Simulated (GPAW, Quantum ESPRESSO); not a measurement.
Consider BeCo (Pm-3m).

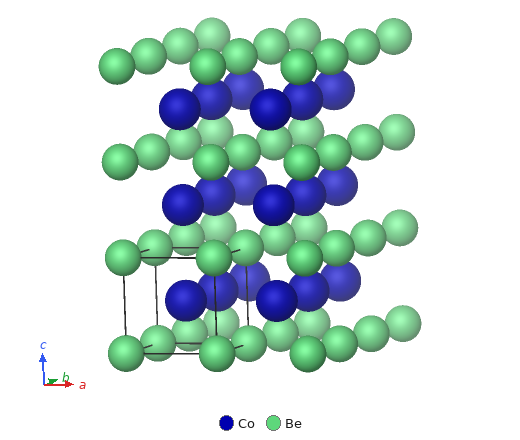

The structure (cobalt blue, beryllium green). 2×3×3 cells are drawn. Some periodic images of atoms are drawn too.

```xyz
2
Lattice="2.6060 0.0000 0.0000 0.0000 2.6060 0.0000 0.0000 0.0000 2.6060" Properties=species:S:1:pos:R:3 pbc="T T T"
Co    1.3030    1.3030    1.3030
Be    0.0000    0.0000    0.0000
```

Absorber: atom 1, with 8 Be at 2.26 Å and 6 Co at 2.61 Å (cube and octahedron, as in bcc, site symmetry m-3m). Method: GPAW, LDA, excited-electron core hole (neutral cell), 18-atom cell with 5.8 Å between holes, 4×4×4 k points, dipole transitions, Gaussian full width 1.33 eV up to 4 eV, rising linearly to 3.5 eV at 25 eV.

**Question.** What does the Co K edge look like?

Main maxima up to 30 eV above the zero (height): 2.9 eV (0.78), 7.3 eV (0.95) and 23.7 eV (2.56). A K edge sees empty p states, which here mix into the lowest empty bands, so that weight starts at the zero. The total-energy difference is 7688.48 eV. The tabulated edge of the element is 7709 eV. The functional leaves an error in such absolute values: in the free atom LDA prices this hole 16.9 eV below PBE (computed apart), and PBE is itself good to a few eV.

The Co K spectrum (energy from the lowest empty level; intensity scaled to a mean of 1 over the first 20 eV):

```
E (eV)  intensity
  -2.0       0.00
  -0.5       0.10
   1.0       0.51
   2.5       0.76
   4.0       0.57
   5.5       0.42
   7.0       0.93
   8.5       0.88
  10.0       0.89
  11.5       0.86
  13.0       0.81
  14.5       1.07
  16.0       1.35
  17.5       1.75
  19.0       2.16
  20.5       2.24
  22.0       2.36
  23.5       2.56
  25.0       2.36
  26.5       1.71
  28.0       1.20
  29.5       1.14
  31.0       1.25
```

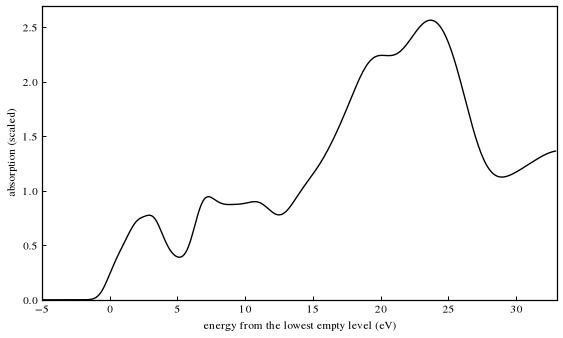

The Co K edge.

The hole lies in one spin channel, while the script sums the empty states of both and takes the lower zero; where the two channels are split, this blurs and shifts the curve. Quadrupole 1s→3d transitions, which feed the pre-edge, are not in the dipole spectrum. The starting moments shrank to 0.36 μB or less, so this is hardly a magnetic state. The holes are only 5.8 Å apart, so the shape is probably not converged with cell size; no larger cell was run here. The mesh is coarse (0.31 Å⁻¹ between points), so small maxima may be mesh ripples. Lifetime broadening is put in by hand, and intensities beyond about 20 eV depend on it and on the partial waves. The structure is a published determination, not relaxed.

Measured cost of the runs behind these results (GPAW, LDA, spin-polarised, BeCo, cutoff 500 eV), all on 4 MPI ranks of Arm Neoverse V1, shared host:

| run | atoms | k-mesh | spectrum's k-mesh | empty bands | core hole | wall time |
| --- | --- | --- | --- | --- | --- | --- |
| SCF | 2 | 9×9×9 | – | – | – | 8.1 s |
| core-level spectrum | 18 | 3×3×3 | 4×4×4 | 143 | XCH | 17 min |

[Banner, clock and machine lines of the logs are left out without a mark of their own.]

[Logs are printed without paths, hosts, clocks, repeated set-up lines and the standing remarks that a program may print on its own settings, such as how far it seeks lower states.]

[Hosts, paths, dates, database ids (printed as entryN), source tags and the programs' standing remarks are cut or masked in the printed files.]

[Lists of maxima count a maximum above −3 eV only where it reaches 4 % of the highest in the window and stands out from its surroundings by 2 % of it (1.5 % where it reaches 55 %); shoulders and weaker maxima are passed over, and of the rest the first, up to two pre-edge ones and the few strongest are named.]

[This study's Quantum ESPRESSO runs used version 7.5.]
